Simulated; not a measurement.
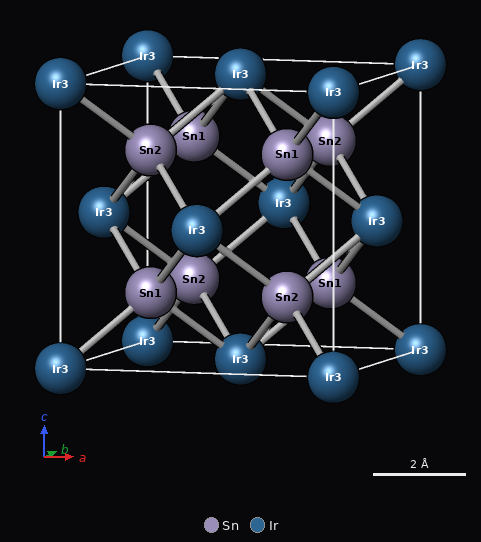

Fig. 1: The structure as given in the input (ball-and-stick view of the cell 4 times as large as that of the calculation, set on its symmetry axes, seen at an oblique angle; atoms are numbered from 1 in the order of the input). An atom can appear more than once, as a periodic image. Near neighbours in the periodic cell (some may lie outside the picture): Sn has 4 Ir at 2.71 Å; Ir has 8 Sn at 2.71 Å.

Sn2Ir: single-point calculation

Sn2Ir (3 atoms in the cell), computed with DFT PBE, spin-orbit coupling, plane waves, PAW.

The structure derives from an entry of the Crystallography Open Database. It belongs to a series of runs on one base structure; here: volume × 0.96, atoms carried along. Figures and captions count atoms from 1; the log counts them from 0 in places.

## What the program printed
```
band count auto-derived: 68 (N_el = 45.0; filled up to band 45; 54 without output.topological_invariants, output.pair_interaction, output.eigenstates.de_dk, output.active_space.bands or, under a hybrid functional, output.transmission)
Engine: dft, aarch64-unknown-linux-gnu
Pseudopotentials: kind: paw_fr
Pseudopotential: Sn, paw_fr, valence charge 14, recommended cutoff 420 eV (normal), Sn.paw#standard-fr
Pseudopotential: Ir, paw_fr, valence charge 17, recommended cutoff 420 eV (normal), Ir.paw#standard-fr
Functional definition: PBE
  parameter kappa = 0.804
  parameter beta = 0.06672455060314922
  exchange = pbe_x(kappa = kappa, mu = beta*pi^2/3)
  correlation = pbe_c(beta = beta)
non-collinear run that drives no moment, with spin-orbit: no starting moment large enough to seed its density (crystal.atoms[].spin), no starting occupations that ask for one, no magnetisation constraint and no magnetic field, so the semilocal B_xc is pinned to zero
Crystal: 3 atoms, lattice volume = 61.104 Å³
Basis set: ecut = 420 eV, 1243 PW (Γ), exchange–correlation on 60×60×60 points (8 copies of the dense FFT grid, shifted against one another)
Bands: 68, of which v1, the nominal top of the filled ones, is band 45 counted from 1 (44 counted from 0)
Symmetry: 48 space group operations + 48 with time reversal
Magnetic group: BNS 225.117 (UNI 1619), of the structure as read, at distance tolerance 3.9e-5 Å
k-points: 16 of 216
Projection manifold: j_resolved (fully-relativistic pseudo-atomic orbitals)
Non-local potential: Sn, projectors of the file, l = 0: 2, l = 1: 4, l = 2: 4, l = 3: 4
Non-local potential: Ir, projectors of the file, l = 0: 3, l = 1: 4, l = 2: 4, l = 3: 2
PAW form: soft (Blöchl's): semilocal exchange-correlation on the pseudo side does not see the compensation charge
PAW one-centre angular grid: Sn, 590 points (default); XC on 64 Gauss nodes
PAW one-centre angular grid: Ir, 590 points (default); XC on 64 Gauss nodes
Initial density: superposition of atomic densities (chi_scale 0.1, normalization cell, long waves kept (reshape's long-wave potential 0.00 eV rms))
Initial wavefunctions: pseudopotential atomic-orbital guess
Functional: x = pbe(κ = 0.804, μ = 0.2195149727645171), c = pbe(β = 0.06672455060314922)
SCF iter   1: F=—  HF=-24020.886354 eV  |F-HF|=—  |Δ(HF+E_count)|=         —  Δρ=3.80e-2  dr2=1.51e0  dr2_m=0.00e0 (ungated)  ethr=3.10e-3  |M|=0.00e0 ∫|m|=0.00e0 μB  |m|>n=0.0e0 m-floor=0.0e0 τ_xc=0.0e0  β_m=0.30  ⟨swp⟩=5.9  Hψ=2436  notcnv=0  defer=138
preconditioner: auto → none  [insulator: Δε(μ)=0.368 eV  Ē_g=21.223 eV  σ=0.050 eV  W_gap=0.92  n_scr=14 (ndim 8)  ℏωp=28.9 eV  f_vac=0.000  D(μ)=0.96/eV (n_scr^D=0)  ε∞_Penn≈2.9]
SCF iter   2: F=—  HF=-24020.586667 eV  |F-HF|=—  |Δ(HF+E_count)|=   3.00e-1  Δρ=3.01e-2  dr2=4.16e-1  dr2_m=0.00e0 (ungated)  ethr=3.10e-3  |M|=0.00e0 ∫|m|=0.00e0 μB  |m|>n=0.0e0 m-floor=0.0e0 τ_xc=0.0e0  β_m=0.32  ⟨swp⟩=2.0  Hψ=697  notcnv=0  defer=284
SCF iter   3: F=—  HF=-24020.519787 eV  |F-HF|=—  |Δ(HF+E_count)|=   6.69e-2  Δρ=1.53e-2  dr2=1.33e-1  dr2_m=0.00e0 (ungated)  ethr=9.25e-4  |M|=0.00e0 ∫|m|=0.00e0 μB  |m|>n=0.0e0 m-floor=0.0e0 τ_xc=0.0e0  β_m=0.40  ⟨swp⟩=2.0  Hψ=561  notcnv=0  defer=278
SCF iter   4: F=—  HF=-24020.494888 eV  |F-HF|=—  |Δ(HF+E_count)|=   2.49e-2  Δρ=3.16e-3  dr2=2.53e-3  dr2_m=0.00e0 (ungated)  ethr=2.95e-4  |M|=0.00e0 ∫|m|=0.00e0 μB  |m|>n=0.0e0 m-floor=0.0e0 τ_xc=0.0e0  β_m=0.58  ⟨swp⟩=2.5  Hψ=806  notcnv=0  defer=278
SCF iter   5: F=—  HF=-24020.494955 eV  |F-HF|=—  |Δ(HF+E_count)|=   6.70e-5  Δρ=2.92e-4  dr2=2.36e-5  dr2_m=0.00e0 (ungated)  ethr=5.62e-6  |M|=0.00e0 ∫|m|=0.00e0 μB  |m|>n=0.0e0 m-floor=0.0e0 τ_xc=0.0e0  β_m=0.61  ⟨swp⟩=2.1  Hψ=794  notcnv=0  defer=278
SCF iter   6: F=—  HF=-24020.494967 eV  |F-HF|=—  |Δ(HF+E_count)|=   1.23e-5  Δρ=5.08e-5  dr2=5.62e-7  dr2_m=0.00e0 (ungated)  ethr=5.25e-8  |M|=0.00e0 ∫|m|=0.00e0 μB  |m|>n=0.0e0 m-floor=0.0e0 τ_xc=0.0e0  β_m=0.80  ⟨swp⟩=2.0  Hψ=634  notcnv=0  defer=278
SCF iter   7: F=-24020.494968 eV  HF=-24020.494968 eV  |F-HF|=6.29e-9  |Δ(HF+E_count)|=   1.13e-6  Δρ=4.06e-6  dr2=7.55e-9  dr2_m=0.00e0 (ungated)  ethr=2.22e-10  |M|=0.00e0 ∫|m|=0.00e0 μB  |m|>n=0.0e0 m-floor=0.0e0 τ_xc=0.0e0  ⟨swp⟩=12.0  Hψ=3013  notcnv=0
Converged-ψ floor refinement (derivative, response, wavefunction or occupation consumer): ⟨swp⟩=6.9  Hψ=4338  notcnv=0
SCF 1 converged in 7 iterations: F = -24020.494968 eV  dr2 = 7.55e-9
  greatest PAW one-centre occupation: 1.000 electrons in one spin orbital (limit 2), on the Ir atom at site 2 (counted from 0), in its partial waves of l = 0
SCF converged after 7 iterations
Magnetization: |M| = 0.0000 μB,  M = (+0.0000, +0.0000, +0.0000) μB
Absolute magnetization: 0.0000 μB (∫|m|)
  site 0: m = (+0.0000, +0.0000, +0.0000) μB, |m| = 0.0000 μB  (R = 1.12 Å)
  site 1: m = (+0.0000, +0.0000, +0.0000) μB, |m| = 0.0000 μB  (R = 1.12 Å)
  site 2: m = (+0.0000, +0.0000, +0.0000) μB, |m| = 0.0000 μB  (R = 1.12 Å)
Free energy (F): -24020.494968 eV
Harris-Foulkes:  -24020.494968 eV  (|F-HF|=6.29e-9)
Internal energy: -24020.493718 eV  (E = F + TS)
E sigma→0 (E₀):  -24020.494343 eV
Entropy (-TS):   -0.001250 eV (-0.417 meV/atom)
Fermi energy:    15.856791 eV
--- Per-component energies (eV) ---
  E_band       = -273.602533
  E_kinetic    = 1005.635829
  E_local      = -3152.546959  (includes V_loc(G=0)·N_el)
  E_nonlocal   = 3.015454
  E_hartree    = 1658.566764
  E_xc         = -1034.988950
  E_vxc        = -495.051043  (∫ρ·V_xc dr)
  E_paw        = -17533.687983  (= ΣΔE_a)
  E_vpaw       = -951.791943  (= ΣTr[D̂ρ^β])
  E_aug_tail   = 0.000055  (compensation charges beyond the density's cutoff)
  E_ewald      = -4966.487927
  E_smearing   = -0.001250  (= −TS)
  E_closure    = -0.000000  (closes the sum)
  Σ components = -24020.494968   (vs F -24020.494968, Δ=0.00e0)
--- Forces (eV/Å), atoms counted from 1 ---
  atom   1  Sn     0.00000000     0.00000000     0.00000000
  atom   2  Sn     0.00000000     0.00000000    -0.00000000
  atom   3  Ir    -0.00000000     0.00000000     0.00000000
  max |Σ_I F_I| component: 3.24e-17 eV/Å
--- Stress (GPa, compression-positive) ---
       11.833995      -0.000000      -0.000000
        0.000000      11.833995       0.000000
        0.000000      -0.000000      11.833995
  P = ⅓ Tr σ = 11.8340 GPa (118.340 kbar)
--- Band table (eV; the first three rows and the last of 16) ---
  k-point 0: bands = ["-75.7875", "-75.7875", "-42.7431", "-42.7431", "-29.2848", "-29.2848", "-29.2848", "-29.2848", "-6.4058", "-6.4058", "-6.4058", "-6.4058", "-6.3262", "-6.3262", "-6.3262", "-6.3262", "-5.4241", "-5.4241", "-5.3970", "-5.3970", "-5.3970", "-5.3970", "-5.2213", "-5.2213", "-5.1776", "-5.1776", "-5.1776", "-5.1776", "3.7466", "3.7466", "10.8952", "10.8952", "10.8952", "10.8952", "11.0162", "11.0162", "13.3626", "13.3626", "13.3626", "13.3626", "13.6954", "13.6954", "18.2584", "18.2584", "19.7484", "19.7484", "19.7484", "19.7484", "19.8402", "19.8402", "19.8650", "19.8650", "19.8650", "19.8650", "19.9572", "19.9572", "20.3558", "20.3558", "20.3558", "20.3558", "21.6463", "21.6463", "24.7637", "24.7637", "26.1782", "26.1782", "26.1782", "26.1782"]
  k-point 1: bands = ["-75.7875", "-75.7875", "-42.7431", "-42.7431", "-29.2853", "-29.2853", "-29.2848", "-29.2848", "-6.3952", "-6.3952", "-6.3930", "-6.3930", "-6.3312", "-6.3312", "-6.3265", "-6.3265", "-5.4123", "-5.4123", "-5.3882", "-5.3882", "-5.3877", "-5.3877", "-5.2315", "-5.2315", "-5.2013", "-5.2013", "-5.1983", "-5.1983", "4.1022", "4.1022", "9.9675", "9.9675", "11.0356", "11.0356", "11.1802", "11.1802", "13.1403", "13.1403", "13.2981", "13.2981", "14.7918", "14.7918", "16.2821", "16.2821", "17.6841", "17.6841", "18.2928", "18.2928", "19.2947", "19.2947", "19.9851", "19.9851", "19.9866", "19.9866", "21.0750", "21.0750", "21.2690", "21.2690", "21.6640", "21.6640", "24.4328", "24.4328", "26.3790", "26.3790", "26.8758", "26.8758", "26.9113", "26.9113"]
  k-point 2: bands = ["-75.7875", "-75.7875", "-42.7432", "-42.7432", "-29.2863", "-29.2863", "-29.2849", "-29.2849", "-6.3704", "-6.3704", "-6.3674", "-6.3674", "-6.3387", "-6.3387", "-6.3304", "-6.3304", "-5.3765", "-5.3765", "-5.3630", "-5.3630", "-5.3590", "-5.3590", "-5.2660", "-5.2660", "-5.2574", "-5.2574", "-5.2498", "-5.2498", "5.1066", "5.1066", "8.4640", "8.4640", "11.2770", "11.2770", "11.6099", "11.6099", "12.8614", "12.8614", "13.3865", "13.3865", "13.6653", "13.6653", "16.0222", "16.0222", "16.6211", "16.6211", "16.7346", "16.7346", "18.6734", "18.6734", "19.8830", "19.8830", "20.1049", "20.1049", "22.2414", "22.2414", "23.0758", "23.0758", "23.5555", "23.5555", "27.9144", "27.9144", "28.2344", "28.2344", "28.4019", "28.4019", "29.0909", "29.0909"]
  k-point 15: bands = ["-75.7875", "-75.7875", "-42.7433", "-42.7433", "-29.2867", "-29.2867", "-29.2857", "-29.2857", "-6.3900", "-6.3900", "-6.3747", "-6.3747", "-6.3317", "-6.3317", "-6.3210", "-6.3210", "-5.3915", "-5.3915", "-5.3697", "-5.3697", "-5.3431", "-5.3431", "-5.2906", "-5.2906", "-5.2604", "-5.2604", "-5.2121", "-5.2121", "7.4833", "7.4833", "8.0958", "8.0958", "9.3912", "9.3912", "10.9693", "10.9693", "12.6481", "12.6481", "12.6722", "12.6722", "13.2207", "13.2207", "13.6573", "13.6573", "14.6217", "14.6217", "18.0822", "18.0822", "20.1327", "20.1327", "20.8207", "20.8207", "23.0799", "23.0799", "23.3307", "23.3307", "25.5680", "25.5680", "26.3456", "26.3456", "27.0934", "27.0934", "27.8299", "27.8299", "28.1820", "28.1820", "28.8234", "28.8234"]
--- Löwdin populations: 3 sites ---
  site symbol       q [e]
     0     Sn     13.9030
     1     Sn     13.9030
     2     Ir     16.9511
  spilling = 0.005400 (of n_electrons = 45.000000)
--- Topological invariants of the lowest 45 bands, as many as the electrons (of this functional, at the state reached) ---
  no Z2 indices: the filled and the empty bands touch
  bands 45 and 46 are not found separated in these cells of the mesh, within one of each symmetry-equivalent set of those that the search began with, neighbours on one line: 28
    smallest gap kept 0 eV, known to 3.9e-4 eV, at k = (0.3333, 0.3333, 0.5000) in reciprocal vectors, cells: 28
  smallest direct gap kept (no minimum is searched for): 0 eV, known to 3.9e-4 eV, at k = (0.0000, 0.0000, 0.0000) in reciprocal vectors
  plane       ν
  k1 = 0      –   in a cell that reaches it, or an image of one, bands 45 and 46 touch: smallest gap kept 0 eV, known to 3.9e-4 eV, at k = (0.0000, 0.0000, 0.0000) in reciprocal vectors
  k1 = 1/2    –   in a cell that reaches it, or an image of one, bands 45 and 46 touch: smallest gap kept 0 eV, known to 3.9e-4 eV, at k = (0.0000, 0.0000, 0.5000) in reciprocal vectors
  k2 = 0      –   in a cell that reaches it, or an image of one, bands 45 and 46 touch: smallest gap kept 0 eV, known to 3.9e-4 eV, at k = (0.0000, 0.0000, 0.0000) in reciprocal vectors
  k2 = 1/2    –   in a cell that reaches it, or an image of one, bands 45 and 46 touch: smallest gap kept 0 eV, known to 3.9e-4 eV, at k = (0.0000, 0.0000, 0.5000) in reciprocal vectors
  k3 = 0      –   in a cell that reaches it, or an image of one, bands 45 and 46 touch: smallest gap kept 0 eV, known to 3.9e-4 eV, at k = (0.0000, 0.0000, 0.0000) in reciprocal vectors
  k3 = 1/2    –   in a cell that reaches it, or an image of one, bands 45 and 46 touch: smallest gap kept 0 eV, known to 3.9e-4 eV, at k = (0.0000, 0.0000, 0.5000) in reciprocal vectors
```

## File populations.tsv
```
# site	symbol	l	j	q
# orbitals = lowdin
# n_electrons = 45.000000
# spilling = 0.005400
0	Sn	0_5S	0.5	1.378601
0	Sn	1_5P	0.5	0.896956
0	Sn	1_5P	1.5	1.635223
0	Sn	2_4D	1.5	3.996967
0	Sn	2_4D	2.5	5.995209
1	Sn	0_5S	0.5	1.378601
1	Sn	1_5P	0.5	0.896956
1	Sn	1_5P	1.5	1.635223
1	Sn	2_4D	1.5	3.996967
1	Sn	2_4D	2.5	5.995209
2	Ir	0_5S	0.5	1.971044
2	Ir	0_6S	0.5	0.705244
2	Ir	1_5P	0.5	1.997061
2	Ir	1_5P	1.5	3.989056
2	Ir	2_5D	1.5	3.484430
2	Ir	2_5D	2.5	4.804252
```

The run was set up as follows.

## Input file
```yaml
crystal:
  lattice:
    - [0.0, 3.1261712175, 3.1261712175]
    - [3.1261712175, 0.0, 3.1261712175]
    - [3.1261712175, 3.1261712175, 0.0]
  atoms:
    - { symbol: Sn, position: [0.25, 0.25, 0.25] }
    - { symbol: Sn, position: [0.75, 0.75, 0.75] }
    - { symbol: Ir, position: [0.0, 0.0, 0.0] }
basis:
  ecutwfc: 420
  ecutrho_ratio: 4
kpoints:
  mp_grid: { grid: [6, 6, 6] }
hamiltonian:
  xc: pbe
scf:
  occupations: { method: gaussian, width: 0.05 }
output:
  forces: true
  stress: true
  eigenvalues: true
  populations: true
  topological_invariants: true
magnetization:
  noncollinear: true
  spin_orbit: true
```

Launch command:
```bash
dft run input.yaml --threads 4 --pin off --max-ram 9216MiB --backend cpu --events-out ev --progress --plain --runs-dir out
```

## Results in brief

- outcome: converged
- space group (tolerance 0.01 Å): Fm-3m (225)
- electrons treated: 45
- free energy: −24020.4950 eV
- Fermi energy: 15.857 eV
- gap on the k-point mesh: none (metallic)
- net moment of the cell: 0.00 μB
- integrated absolute moment: 0.00 μB
- pressure: 11.83 GPa
- largest force (length of the vector): under 0.001 eV/Å
- hardware: 4 threads of Arm Neoverse V2, 24 GiB of memory available, shared host
- wall time: 4.6 s (CPU time 17 s)
- peak memory: 0.66 GiB

The cell is under a pressure of 11.8 GPa at this level, so it is not at its equilibrium volume.
